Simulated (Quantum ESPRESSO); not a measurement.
# AlP: band edges, effective masses and transport, part 4 of 6

Wanted: the gap, valleys, effective masses and constant-relaxation-time transport of AlP.

Quantum ESPRESSO 7.5; DFT LDA, scalar-relativistic, plane waves, PseudoDojo norm-conserving pseudopotentials.

So far, gap on the ground-state mesh (eV): step 2 (a first look on a coarse mesh) 1.81; step 3 (relaxation) 1.83. The relaxed cell has a = 3.830, c = 6.290 Å (conventional setting).

## 5. Bands over the whole zone

A mesh of 18×18×10 points at fixed density shows where the extrema lie and feeds the interpolation.

File nscf.in:

```
&control
  verbosity = 'high'
   calculation = 'nscf'
   prefix = 'x'
   outdir = './tmp'
   pseudo_dir = './pseudo'
/
&system
  nbnd = 18
   ibrav = 0
   nat = 4
   ntyp = 2
   ecutwfc = 48.0
   occupations = 'fixed'
/
&electrons
  diago_full_acc = .true.
  diago_thr_init = 1.0d-9
   conv_thr = 1.0d-12
   mixing_beta = 0.7
   electron_maxstep = 100
/
ATOMIC_SPECIES
 Al     26.9815  Al.upf
 P      30.9738  P.upf
CELL_PARAMETERS angstrom
     3.829680231    0.000000000    0.000000000
    -1.914840115    3.316600368    0.000000000
     0.000000000    0.000000000    6.289820807
ATOMIC_POSITIONS crystal
 Al     0.333333333   0.666666667   0.000130265
 Al     0.666666667   0.333333333   0.500130265
 P      0.333333333   0.666666667   0.374869735
 P      0.666666667   0.333333333   0.874869735
K_POINTS automatic
 18 18 10 0 0 0
```

On the command line:

```console
OMP_NUM_THREADS=1 mpirun -n 4 pw.x -nk 4 -in nscf.in > nscf.out
```

The program printed:

```text
[banner, memory and clock lines left out]
Program PWSCF v.7.5

     Atomic positions and unit cell read from directory:
     ./tmp/x.save/

     Message from routine setup:
     using ibrav=0 with symmetry is DISCOURAGED, use correct ibrav instead

     G-vector sticks info

     bravais-lattice index     =            0
     lattice parameter (alat)  =       7.2370  a.u.
     unit-cell volume          =     539.1263 (a.u.)^3
     number of atoms/cell      =            4
     number of atomic types    =            2
     number of electrons       =        16.00
     number of Kohn-Sham states=           18
     kinetic-energy cutoff     =      48.0000  Ry
     charge density cutoff     =     192.0000  Ry
     Exchange-correlation= SLA  PW   NOGX NOGC
                           (   1   4   0   0   0   0   0)

     celldm(1)=   7.237047  celldm(2)=   0.000000  celldm(3)=   0.000000
     celldm(4)=   0.000000  celldm(5)=   0.000000  celldm(6)=   0.000000

     crystal axes: (cart. coord. in units of alat)
               a(1) = (   1.000000   0.000000   0.000000 )
               a(2) = (  -0.500000   0.866025   0.000000 )
               a(3) = (   0.000000   0.000000   1.642388 )

     reciprocal axes: (cart. coord. in units 2 pi/alat)
               b(1) = (  1.000000  0.577350 -0.000000 )
               b(2) = (  0.000000  1.154701  0.000000 )
               b(3) = (  0.000000 -0.000000  0.608870 )

     PseudoPot. # 1 for Al read from file:
     ./pseudo/Al.upf
     Pseudo is Norm-conserving + core correction, Zval =  3.0
     Using radial grid of 1854 points,  6 beta functions with:
                l(1) =   0
                l(2) =   0
                l(3) =   1
                l(4) =   1
                l(5) =   2
                l(6) =   2

     PseudoPot. # 2 for P  read from file:
     ./pseudo/P.upf
     Pseudo is Norm-conserving + core correction, Zval =  5.0
     Using radial grid of 1298 points,  6 beta functions with:
                l(1) =   0
                l(2) =   0
                l(3) =   1
                l(4) =   1
                l(5) =   2
                l(6) =   2

     atomic species   valence    mass     pseudopotential
     Al                3.00    26.98150     Al( 1.00)
     P                 5.00    30.97380     P ( 1.00)

     12 Sym. Ops. (no inversion) found ( 6 have fractional translation)

   Cartesian axes

     site n.     atom                  positions (alat units)
         1        Al     tau(   1) = (  -0.0000000   0.5773503   0.0002139  )
         2        Al     tau(   2) = (   0.5000000   0.2886751   0.8214079  )
         3        P      tau(   3) = (  -0.0000000   0.5773503   0.6156815  )
         4        P      tau(   4) = (   0.5000000   0.2886751   1.4368755  )

   Crystallographic axes

     site n.     atom                  positions (cryst. coord.)
         1        Al     tau(   1) = (  0.3333333  0.6666667  0.0001303  )
         2        Al     tau(   2) = (  0.6666667  0.3333333  0.5001303  )
         3        P      tau(   3) = (  0.3333333  0.6666667  0.3748697  )
         4        P      tau(   4) = (  0.6666667  0.3333333  0.8748697  )

     number of k points=   222
                       cart. coord. in units 2pi/alat
        k(    1) = (   0.0000000   0.0000000   0.0000000), wk =   0.0006173
        k(    2) = (   0.0000000   0.0000000   0.0608870), wk =   0.0012346
        k(    3) = (   0.0000000   0.0000000   0.1217739), wk =   0.0012346
        k(    4) = (   0.0000000   0.0000000   0.1826609), wk =   0.0012346
        k(    5) = (   0.0000000   0.0000000   0.2435478), wk =   0.0012346
        k(    6) = (   0.0000000   0.0000000  -0.3044348), wk =   0.0006173
        [...]

                       cryst. coord.
        k(    1) = (   0.0000000   0.0000000   0.0000000), wk =   0.0006173
        k(    2) = (   0.0000000   0.0000000   0.1000000), wk =   0.0012346
        k(    3) = (   0.0000000   0.0000000   0.2000000), wk =   0.0012346
        k(    4) = (   0.0000000   0.0000000   0.3000000), wk =   0.0012346
        k(    5) = (   0.0000000   0.0000000   0.4000000), wk =   0.0012346
        k(    6) = (   0.0000000   0.0000000  -0.5000000), wk =   0.0006173
        [...]

     Dense  grid:    24185 G-vectors     FFT dimensions: (  32,  32,  54)

     Dynamical RAM for                 wfc:       0.83 MB

     Dynamical RAM for     wfc (w. buffer):       0.83 MB

     Dynamical RAM for           str. fact:       0.74 MB

     Dynamical RAM for           local pot:       0.00 MB

     Dynamical RAM for          nlocal pot:       3.33 MB

     Dynamical RAM for                qrad:       2.23 MB

     Dynamical RAM for          rho,v,vnew:       2.37 MB

     Dynamical RAM for           G-vectors:       1.57 MB

     Dynamical RAM for          h,s,v(r/c):       0.06 MB

     Dynamical RAM for          <psi|beta>:       0.02 MB

     Dynamical RAM for                 psi:       1.66 MB

     Dynamical RAM for                hpsi:       1.66 MB

     Dynamical RAM for      wfcinit/wfcrot:       1.67 MB

     The potential is recalculated from file :
     ./tmp/x.save/charge-density

     Starting wfcs are   16 randomized atomic wfcs +    2 random wfcs

     Band Structure Calculation
     Davidson diagonalization with overlap

     Computing kpt #:     1  of    56 on this pool

     Computing kpt #:     2  of    56 on this pool

     Computing kpt #:     3  of    56 on this pool

     Computing kpt #:     4  of    56 on this pool

     Computing kpt #:     5  of    56 on this pool

     Computing kpt #:     6  of    56 on this pool

     Computing kpt #:     7  of    56 on this pool

     Computing kpt #:     8  of    56 on this pool

     Computing kpt #:     9  of    56 on this pool

     Computing kpt #:    10  of    56 on this pool

     Computing kpt #:    11  of    56 on this pool

     Computing kpt #:    12  of    56 on this pool

     Computing kpt #:    13  of    56 on this pool

     Computing kpt #:    14  of    56 on this pool

     Computing kpt #:    15  of    56 on this pool

     Computing kpt #:    16  of    56 on this pool

[...]
Computing kpt #:    49  of    56 on this pool

     Computing kpt #:    50  of    56 on this pool

     Computing kpt #:    51  of    56 on this pool

     Computing kpt #:    52  of    56 on this pool

     Computing kpt #:    53  of    56 on this pool

     Computing kpt #:    54  of    56 on this pool

     Computing kpt #:    55  of    56 on this pool

     Computing kpt #:    56  of    56 on this pool

     ethr =  1.00E-09,  avg # of iterations = 46.0

     End of band structure calculation

          k = 0.0000 0.0000 0.0000 (  3009 PWs)   bands (ev):

    -6.6171  -4.8783  -0.6619   4.1687   4.1687   4.9972   5.1218   5.1218
     7.4686   8.3797   9.2982   9.2982   9.7942  10.8868  10.8868  12.2668
    12.2668  14.1319

          k = 0.0000 0.0000 0.0609 (  3009 PWs)   bands (ev):

    -6.5885  -4.9506  -0.5340   4.1880   4.1880   4.7347   5.0931   5.0931
     7.5038   8.6126   9.3133   9.3133   9.7350  10.8083  10.8083  12.3716
    12.3716  14.1564

          k = 0.0000 0.0000 0.1218 (  2978 PWs)   bands (ev):

    -6.5034  -5.1419  -0.1765   4.1108   4.2448   4.2448   5.0118   5.0118
     7.6086   9.0032   9.3640   9.3640   9.7335  10.6048  10.6048  12.6742
    12.6742  13.8948

          k = 0.0000 0.0000 0.1827 (  2978 PWs)   bands (ev):

    -6.3639  -5.3996   0.3554   3.3418   4.3361   4.3361   4.8908   4.8908
     7.7803   8.9187   9.4615   9.4615  10.2722  10.3396  10.3396  13.1445
    13.1445  13.2876

     [... levels at further points cut ...]
          k = 0.3333 0.5774-0.3044 (  3042 PWs)   bands (ev):

    -4.3234  -4.3234  -0.2604  -0.2604   1.5293   1.5293   3.8495   3.8495
     8.1365   8.1365   9.7145   9.7145  12.1907  12.1907  12.5239  12.5239
    13.6495  13.6495

     highest occupied, lowest unoccupied level (ev):     5.1218    6.9103

     XML data file, pseudopotentials, collected wavefunctions
```

Run time: 38 s. Hardware: 4 MPI ranks of Arm Neoverse V1, shared host; peak memory 0.08 GiB; 2.5 min of CPU time.

Numbers from this step:

```yaml
gap_on_the_band_mesh: 1.789 eV
```

## 6. Bands along a path

The levels are followed along a path through the zone.

A path through the symmetry points, for the eye.

bands.in, as its differences from nscf.in of step 5:

```diff
@@ -2,3 +2,3 @@
   verbosity = 'high'
-   calculation = 'nscf'
+   calculation = 'bands'
    prefix = 'x'
@@ -34,3 +34,12 @@
  P      0.666666667   0.333333333   0.874869735
-K_POINTS automatic
- 18 18 10 0 0 0
+K_POINTS crystal
+ 75
+   0.000000000  0.000000000  0.000000000 1
+   0.062500000  0.000000000  0.000000000 1
+   0.125000000  0.000000000  0.000000000 1
+   0.187500000  0.000000000  0.000000000 1
+   0.250000000  0.000000000  0.000000000 1
+   0.312500000  0.000000000  0.000000000 1
+   0.375000000  0.000000000  0.000000000 1
+   0.437500000  0.000000000  0.000000000 1
+      [... 67 more points cut here ...]
```

On the command line:

```console
OMP_NUM_THREADS=1 mpirun -n 4 pw.x -nk 4 -in bands.in > bands.out
```

The program printed:

```text
[banner, memory and clock lines left out]
Program PWSCF v.7.5

     Atomic positions and unit cell read from directory:
     ./tmp/x.save/

     Message from routine setup:
     using ibrav=0 with symmetry is DISCOURAGED, use correct ibrav instead

     G-vector sticks info

     bravais-lattice index     =            0
     lattice parameter (alat)  =       7.2370  a.u.
     unit-cell volume          =     539.1263 (a.u.)^3
     number of atoms/cell      =            4
     number of atomic types    =            2
     number of electrons       =        16.00
     number of Kohn-Sham states=           18
     kinetic-energy cutoff     =      48.0000  Ry
     charge density cutoff     =     192.0000  Ry
     Exchange-correlation= SLA  PW   NOGX NOGC
                           (   1   4   0   0   0   0   0)

     celldm(1)=   7.237047  celldm(2)=   0.000000  celldm(3)=   0.000000
     celldm(4)=   0.000000  celldm(5)=   0.000000  celldm(6)=   0.000000

     crystal axes: (cart. coord. in units of alat)
               a(1) = (   1.000000   0.000000   0.000000 )
               a(2) = (  -0.500000   0.866025   0.000000 )
               a(3) = (   0.000000   0.000000   1.642388 )

     reciprocal axes: (cart. coord. in units 2 pi/alat)
               b(1) = (  1.000000  0.577350 -0.000000 )
               b(2) = (  0.000000  1.154701  0.000000 )
               b(3) = (  0.000000 -0.000000  0.608870 )

     PseudoPot. # 1 for Al read from file:
     ./pseudo/Al.upf
     Pseudo is Norm-conserving + core correction, Zval =  3.0
     Using radial grid of 1854 points,  6 beta functions with:
                l(1) =   0
                l(2) =   0
                l(3) =   1
                l(4) =   1
                l(5) =   2
                l(6) =   2

     PseudoPot. # 2 for P  read from file:
     ./pseudo/P.upf
     Pseudo is Norm-conserving + core correction, Zval =  5.0
     Using radial grid of 1298 points,  6 beta functions with:
                l(1) =   0
                l(2) =   0
                l(3) =   1
                l(4) =   1
                l(5) =   2
                l(6) =   2

     atomic species   valence    mass     pseudopotential
     Al                3.00    26.98150     Al( 1.00)
     P                 5.00    30.97380     P ( 1.00)

     12 Sym. Ops. (no inversion) found ( 6 have fractional translation)

   Cartesian axes

     site n.     atom                  positions (alat units)
         1        Al     tau(   1) = (  -0.0000000   0.5773503   0.0002139  )
         2        Al     tau(   2) = (   0.5000000   0.2886751   0.8214079  )
         3        P      tau(   3) = (  -0.0000000   0.5773503   0.6156815  )
         4        P      tau(   4) = (   0.5000000   0.2886751   1.4368755  )

   Crystallographic axes

     site n.     atom                  positions (cryst. coord.)
         1        Al     tau(   1) = (  0.3333333  0.6666667  0.0001303  )
         2        Al     tau(   2) = (  0.6666667  0.3333333  0.5001303  )
         3        P      tau(   3) = (  0.3333333  0.6666667  0.3748697  )
         4        P      tau(   4) = (  0.6666667  0.3333333  0.8748697  )

     number of k points=    75
                       cart. coord. in units 2pi/alat
        k(    1) = (   0.0000000   0.0000000   0.0000000), wk =   0.0266667
        k(    2) = (   0.0625000   0.0360844   0.0000000), wk =   0.0266667
        k(    3) = (   0.1250000   0.0721688   0.0000000), wk =   0.0266667
        k(    4) = (   0.1875000   0.1082532   0.0000000), wk =   0.0266667
        k(    5) = (   0.2500000   0.1443376   0.0000000), wk =   0.0266667
        k(    6) = (   0.3125000   0.1804220   0.0000000), wk =   0.0266667
        [...]

                       cryst. coord.
        k(    1) = (   0.0000000   0.0000000   0.0000000), wk =   0.0266667
        k(    2) = (   0.0625000  -0.0000000   0.0000000), wk =   0.0266667
        k(    3) = (   0.1250000  -0.0000000   0.0000000), wk =   0.0266667
        k(    4) = (   0.1875000  -0.0000000   0.0000000), wk =   0.0266667
        k(    5) = (   0.2500000  -0.0000000   0.0000000), wk =   0.0266667
        k(    6) = (   0.3125000   0.0000000   0.0000000), wk =   0.0266667
        [...]

     Dense  grid:    24185 G-vectors     FFT dimensions: (  32,  32,  54)

     Dynamical RAM for                 wfc:       0.83 MB

     Dynamical RAM for     wfc (w. buffer):       0.83 MB

     Dynamical RAM for           str. fact:       0.74 MB

     Dynamical RAM for           local pot:       0.00 MB

     Dynamical RAM for          nlocal pot:       3.33 MB

     Dynamical RAM for                qrad:       2.23 MB

     Dynamical RAM for          rho,v,vnew:       2.37 MB

     Dynamical RAM for           G-vectors:       1.57 MB

     Dynamical RAM for          h,s,v(r/c):       0.06 MB

     Dynamical RAM for          <psi|beta>:       0.02 MB

     Dynamical RAM for                 psi:       1.66 MB

     Dynamical RAM for                hpsi:       1.66 MB

     Dynamical RAM for      wfcinit/wfcrot:       1.67 MB

     The potential is recalculated from file :
     ./tmp/x.save/charge-density

     Starting wfcs are   16 randomized atomic wfcs +    2 random wfcs

     Band Structure Calculation
     Davidson diagonalization with overlap

     Computing kpt #:     1  of    19 on this pool

     Computing kpt #:     2  of    19 on this pool

     Computing kpt #:     3  of    19 on this pool

     Computing kpt #:     4  of    19 on this pool

     Computing kpt #:     5  of    19 on this pool

     Computing kpt #:     6  of    19 on this pool

     Computing kpt #:     7  of    19 on this pool

     Computing kpt #:     8  of    19 on this pool

     Computing kpt #:     9  of    19 on this pool

     Computing kpt #:    10  of    19 on this pool

     Computing kpt #:    11  of    19 on this pool

     Computing kpt #:    12  of    19 on this pool

     Computing kpt #:    13  of    19 on this pool

     Computing kpt #:    14  of    19 on this pool

     Computing kpt #:    15  of    19 on this pool

     Computing kpt #:    16  of    19 on this pool

     Computing kpt #:    17  of    19 on this pool

     Computing kpt #:    18  of    19 on this pool

     Computing kpt #:    19  of    19 on this pool

     ethr =  1.00E-09,  avg # of iterations = 49.6

     End of band structure calculation

          k = 0.0000 0.0000 0.0000 (  3009 PWs)   bands (ev):

    -6.6171  -4.8783  -0.6619   4.1687   4.1687   4.9972   5.1218   5.1218
     7.4686   8.3797   9.2982   9.2982   9.7942  10.8868  10.8868  12.2668
    12.2668  14.1319

          k = 0.0625 0.0361 0.0000 (  2997 PWs)   bands (ev):

    -6.5775  -4.8479  -0.6262   3.8491   4.0907   4.8349   4.9691   5.0891
     7.7467   8.5771   9.2168   9.3998   9.9086  10.8380  11.0357  11.9387
    12.1671  13.8838

          k = 0.1250 0.0722 0.0000 (  3014 PWs)   bands (ev):

    -6.4598  -4.7595  -0.5222   3.1407   3.8928   4.1834   4.8558   4.9892
     8.1222   8.9250   9.2784   9.6660  10.0704  10.9221  11.3328  11.4483
    12.0015  13.3177

          k = 0.1875 0.1083 0.0000 (  3018 PWs)   bands (ev):

    -6.2680  -4.6230  -0.3623   2.3443   3.3980   3.6421   4.6562   4.8349
     7.9781   9.1786   9.7929   9.9549   9.9709  10.7928  11.6614  11.8881
    12.1988  12.9379

     [... levels at further points cut ...]
          k = 0.3333 0.5774 0.0000 (  3012 PWs)   bands (ev):

    -4.3805  -4.3805   0.3943   0.3943   0.8550   2.4212   2.4212   2.5876
     7.1570  11.2081  11.2549  11.2549  11.6048  11.6048  12.7829  12.7829
    13.3136  14.3057

     XML data file, pseudopotentials, collected wavefunctions
```

It took 14 s on 4 MPI ranks; peak memory 0.08 GiB.

Electronic bands along the path, in eV, zero at the Fermi or highest occupied level of the dense run; v1 is the highest filled band, c1 the lowest empty one:

| point | v4 | v3 | v2 | v1 | c1 | c2 | c3 | c4 |
| --- | --- | --- | --- | --- | --- | --- | --- | --- |
| Γ | -0.95 | -0.12 | 0.00 | 0.00 | 2.35 | 3.26 | 4.18 | 4.18 |
| M | -3.64 | -2.25 | -2.14 | -0.88 | 1.79 | 3.28 | 3.92 | 4.66 |
| K | -4.27 | -2.70 | -2.70 | -2.53 | 2.04 | 6.09 | 6.13 | 6.13 |
| Γ | -0.95 | -0.12 | 0.00 | 0.00 | 2.35 | 3.26 | 4.18 | 4.18 |
| A | -0.53 | -0.53 | -0.53 | -0.53 | 3.18 | 3.18 | 4.70 | 4.70 |
| L | -1.71 | -1.71 | -1.68 | -1.68 | 2.18 | 2.18 | 3.17 | 3.17 |
| H | -3.59 | -3.59 | -1.27 | -1.27 | 3.02 | 3.02 | 4.59 | 4.59 |
| A | -0.53 | -0.53 | -0.53 | -0.53 | 3.18 | 3.18 | 4.70 | 4.70 |
| jump to L | -1.71 | -1.71 | -1.68 | -1.68 | 2.18 | 2.18 | 3.17 | 3.17 |
| M | -3.64 | -2.25 | -2.14 | -0.88 | 1.79 | 3.28 | 3.92 | 4.66 |
| jump to H | -3.59 | -3.59 | -1.27 | -1.27 | 3.02 | 3.02 | 4.59 | 4.59 |
| K | -4.27 | -2.70 | -2.70 | -2.53 | 2.04 | 6.09 | 6.13 | 6.13 |

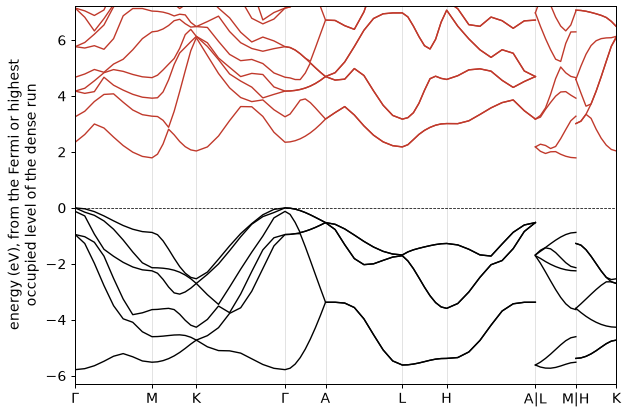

Electronic bands along the path; lines of filled and empty bands in two colours.

On this path the gap is indirect, 1.79 eV, with the valence top at Γ and the conduction bottom at M. The least direct gap is 2.35 eV.

[end of part 4 of 6]

[Launcher and loader lines and one remark on files are left out of these logs.]

[Logs are printed without paths, hosts, clocks, repeated set-up lines and the standing remarks that a program may print on its own settings, such as how far it seeks lower states.]

[Hosts, paths, dates, database ids (printed as entryN), source tags and the programs' standing remarks are cut or masked in the printed files.]
